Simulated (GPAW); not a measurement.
# Quasiparticle gap of BiTeI (P3m1) in GPAW, part 2 of 2

Aim: the G0W0 gap of BiTeI (P3m1) on LDA, step by step.

GPAW 26.7.0; LDA and many-body steps on it, plane waves. Known limits of the many-body steps: not at the basis limit; no spin-orbit coupling; coarse k mesh.

So far. Step 3 (Bands along the symmetry lines): The gap is 1.081 eV, −0.030 eV from the run before at this level. Step 4 (Empty states on the mesh, 3×3×4 mesh, 263 bands): On this mesh the gap is 1.197 eV. The earlier step found 1.111 eV, so this mesh misses an edge.

## (5) Screening and self-energy, 3×3×4 mesh, 253 bands, screening to 100 eV

Now the one-shot GW correction: screening in the RPA, then the self-energy of the levels asked for.

This step: G0W0 on LDA, plane waves, PAW.

run.py reads:

```python
import json
import numpy as np
from gpaw.mpi import world
from gpaw.response.g0w0 import G0W0

gw = G0W0('full.gpw',
    filename='gw',
    kpts=[0, 2],
    bands=(12, 16),
    ecut=100,
    nbands=253,
    integrate_gamma='WS',
    ppa=True)
gw.calculate()
res = {mode: {k: v for k, v in r.items() if k != 'sigma_eskwn'}
       for mode, r in gw.all_results.items()}

if world.rank == 0:
    with open('result.json', 'w') as f:
        json.dump(res, f, default=lambda x: x.tolist())
```

Launch:

```
mpirun -n 4 gpaw python run.py
```

Numbers of over 12 decimals in the logs are rounded to 6 here.

The log of the run:

```text
Using integrator: PointIntegrator
FrequencyGridDescriptor(from 0.000+0.000j to 0.000+27.211j eV, 2 points)
Nonperiodic BCs:  [False False False]
Using integrator: PointIntegrator
FrequencyGridDescriptor(from 0.000+0.000j to 0.000+27.211j eV, 2 points)
Nonperiodic BCs:  [False False False]
  ___  _ _ _
 |   || | | |
 | | || | | |
 |__ ||_____|
 |___|

BZ k-points: Symmetries present (total): 6

  [... matrices ...]
36 k-points: 3 x 3 x 4 Monkhorst-Pack grid + [0.000000,0.000000,1/8]
10 k-points in the irreducible part of the Brillouin zone
       k-points in crystal coordinates                weights
   0:     0.00000000    0.00000000    0.00000000          1/36
   1:     0.00000000    0.00000000    0.25000000          2/36
   2:     0.00000000    0.00000000    0.50000000          1/36
   3:     0.33333333    0.00000000   -0.25000000          6/36
   4:     0.33333333    0.00000000    0.00000000          6/36
   5:     0.33333333    0.00000000    0.25000000          6/36
   6:     0.33333333    0.00000000    0.50000000          6/36
   7:     0.33333333    0.33333333    0.00000000          2/36
   8:     0.33333333    0.33333333    0.25000000          4/36
   9:     0.33333333    0.33333333    0.50000000          2/36

Distributing spins, k-points and bands (1 x 2 x 4) over 4 processes
Number of blocks: 1

Quasi particle states:
k-points (IBZ indices): [0, 2]
Band range: (12, 16)
  [... matrices ...]
Computational parameters:
Plane wave cut-off: 100 eV
Number of bands: 253
Coulomb cutoff: None
Broadening: 0.1 eV

fxc modes: GW
Kernel: RPA
Using Godby-Needs plasmon-pole approximation:
  Fitting energy: i*E0, E0 = 1.000 Hartree
Summing all q:

Calculating screened Coulomb potential
No Coulomb truncation
FrequencyGridDescriptor(from 0.000+0.000j to 0.000+27.211j eV, 2 points)
Removing empty qpoint cache files...

Calculating chi0 body with:
    Ground state adapter containing:
    Number of spins: 1
    Number of kpoints: 36
    Number of irreducible kpoints: 10
    Number of completely occupied states: 14
    Number of partially occupied states: 14
    Occupied states memory: 4.306640625 M / cpu

    Linear response parametrization:
    q_c: [0.0, 0.0, 0.0]
    Number of frequency points: 2
    Planewave cutoff: 100.0
    Number of bands: 253
    Number of planewaves: 263
    Broadening (eta): 1e-06
    comm.size: 4
    kncomm.size: 4
    blockcomm.size: 1

    Memory estimate of potentially large arrays:
        chi0_wGG: 2.110870 M / cpu
Integrating chi0 body.

Symmetries of q_c:
    Direct symmetries (Uq -> q): 6
    Indirect symmetries (TUq -> q): 6
In total 12 allowed symmetries.

  [... matrices ...]
10 groups of equivalent kpoints. 72.222222% reduction.

Integral kind: response function
Integrating chi0 head and wings.

Symmetries of q_c:
    Direct symmetries (Uq -> q): 6
    Indirect symmetries (TUq -> q): 6
In total 12 allowed symmetries.

  [... matrices ...]
10 groups of equivalent kpoints. 72.222222% reduction.

Integral kind: response function wings

Calculating chi0 body with:
    Ground state adapter containing:
    Number of spins: 1
    Number of kpoints: 36
    Number of irreducible kpoints: 10
    Number of completely occupied states: 14
    Number of partially occupied states: 14
    Occupied states memory: 4.306640625 M / cpu

[... the further q-points ...]

Results:
f:      Occupation numbers
eps:     KS-eigenvalues [eV]
vxc:     KS vxc [eV]
exx:     Exact exchange [eV]
sigma:   Self-energies [eV]
dsigma:  Self-energy derivatives
Z:       Renormalization factors
qp:      QP-energies [eV]

k-point 0 (0): (0.000, 0.000, 0.000)                GW
band       f     eps     vxc     exx   sigma  dsigma       Z      qp
                                                                   GW
  12   1.000   3.075 -14.596 -16.406   1.473  -0.284   0.779   2.813
  13   1.000   3.366 -14.164 -15.426   1.113  -0.278   0.782   3.250
  14   0.000   5.331 -13.225  -9.457  -3.160  -0.263   0.792   5.812
  15   0.000   6.124 -14.007 -10.239  -3.132  -0.267   0.789   6.626

k-point 1 (2): (0.000, 0.000, 0.500)                GW
band       f     eps     vxc     exx   sigma  dsigma       Z      qp
                                                                   GW
  12   1.000   3.241 -14.821 -16.582   1.438  -0.283   0.780   2.989
  13   1.000   3.854 -14.460 -15.084   0.627  -0.272   0.786   3.856
  14   0.000   5.051 -13.453  -9.765  -3.053  -0.255   0.797   5.557
  15   0.000   5.877 -13.612  -9.966  -3.056  -0.263   0.792   6.345
```

Elapsed: 2.5 min, on 4 MPI ranks of Intel Xeon Platinum 8259CL at 2.50GHz (Skylake/Cascade Lake), shared host; peak memory 1.7 GiB; 10 min of CPU time.

This step gave:

- G0W0 gap on the points computed: 1.701 eV
- least direct G0W0 gap on the computed points: 1.701 eV
- Z at the valence top: 0.7861
- Z at the conduction bottom: 0.7965
- starting gap on the mesh: 1.197 eV
- k of the valence top: 0, 0, 0.5
- k of the conduction bottom: 0, 0, 0.5

The gap on the mesh goes from 1.20 eV to 1.70 eV, a correction of +0.50 eV. The start differs from the 1.11 eV found before because the two sample other k points.

Limits: finite bands, cutoff and mesh; no spin-orbit coupling; coarse k mesh. v1 is the top filled band, c1 the lowest empty one. The levels before and after the correction (eV, zero at the valence-band top of each column):

```tsv
	conduction bottom	valence top
Kohn-Sham	1.20	0.00
G0W0	1.70	0.00
```

```tsv
	level	energy (eV)
Kohn-Sham	(0 0 0.5) v2	-0.612
Kohn-Sham	(0 0 0.5) v1	0.000
Kohn-Sham	(0 0 0.5) c1	1.197
Kohn-Sham	(0 0 0.5) c2	2.023
G0W0	(0 0 0.5) v2	-0.867
G0W0	(0 0 0.5) v1	0.000
G0W0	(0 0 0.5) c1	1.701
G0W0	(0 0 0.5) c2	2.489
```

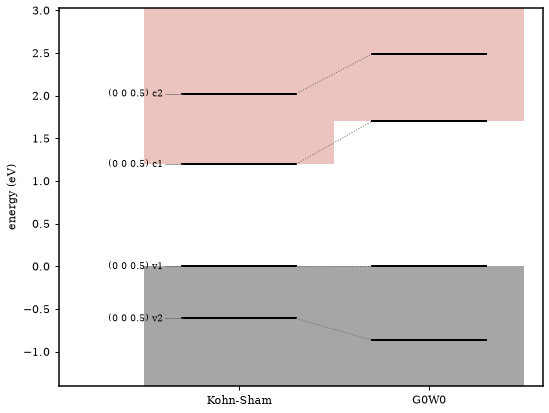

Levels before and after the correction. Shaded: valence and conduction bands.

## (6) Where the time went

Times are wall times on 4 MPI ranks of Intel Xeon Platinum 8259CL at 2.50GHz (Skylake/Cascade Lake), shared host, good to a factor of about two.

```tsv
step	time	share	memory (GiB)
ground state	11 s	5 %	0.73
bands along the symmetry lines	20 s	9 %	0.87
empty states on the mesh	38 s	17 %	2.6
screening and self-energy	2.5 min	68 %	1.7
```

## (7) Results

```
LDA gap                              : 1.08 eV, indirect
G0W0 gap on the mesh                 : 1.70 eV
G0W0 gap over the zone (rigid shift) : 1.59 eV
GW settings                          : 3×3×4 mesh, 253 bands, screening to 100 eV, Godby-Needs plasmon pole
known limits                         : not at the basis limit; no spin-orbit coupling; coarse k mesh
```

G0W0 moves the gap on the mesh from 1.20 eV to 1.70 eV (+0.50 eV), with Z of 0.79 and 0.80 at the edges. The mesh misses the band edges by 0.12 eV in all; a rigid shift gives 1.59 eV for the zone. Only 2 of the mesh's irreducible points were corrected, so a valley elsewhere could overtake. The dearest step here is «screening and self-energy». Against experiment, by G0W0@LDA: the gap of 1.59 eV lies +1.21 eV from the measured 0.38 eV (optical, 2012). An exciton line or allowed optical edge lies below the quasiparticle gap by the binding energy; a forbidden edge can push the onset above it. The calculation has static nuclei and no excitons; a measured gap holds zero-point and thermal motion, which mostly lowers it. A miss this large is more than these effects usually give: tightly bound excitons can cover part of it, absorption edges can read low, one-shot GW can overshoot, and the runs shown don't tell these apart. Bands and cutoff are finite, so the gap is not at the basis limit. The miss can reach some tenths of an eV and take either sign; the mesh is an error of its own. These stock PAW sets were not made for GW; the filled d or f shell of I and Te lies in the frozen core, which bears on start and correction. In the G0W0 run levels were corrected at 2 k points alone, so a gap called «on the mesh» is the least over those, and an edge elsewhere would be missed. A denser mesh or path gives a starting gap of 1.08 eV: the GW mesh misses a band edge, so its gaps are not the fundamental one. The 3×3×4 mesh is coarse for this cell, which bears on the long-range parts of exchange and screening. Where an edge is built on 6p states of lead, bismuth or thallium, scalar-relativistic gaps usually stand too wide, by a few tenths to over one eV. The many-body steps are scalar-relativistic: spin-orbit coupling is not in them.

[Paths, hosts, dates, memory and timing lines, banners, echoed tables and standing remarks are left out of the program output.]

[Logs are printed without paths, hosts, clocks, repeated set-up lines and the standing remarks that a program may print on its own settings, such as how far it seeks lower states.]

[Runs of the session that timed out or met a known fault of the program may be left out.]

[Hosts, paths, dates, database ids (printed as entryN), source tags and the programs' standing remarks are cut or masked in the printed files.]
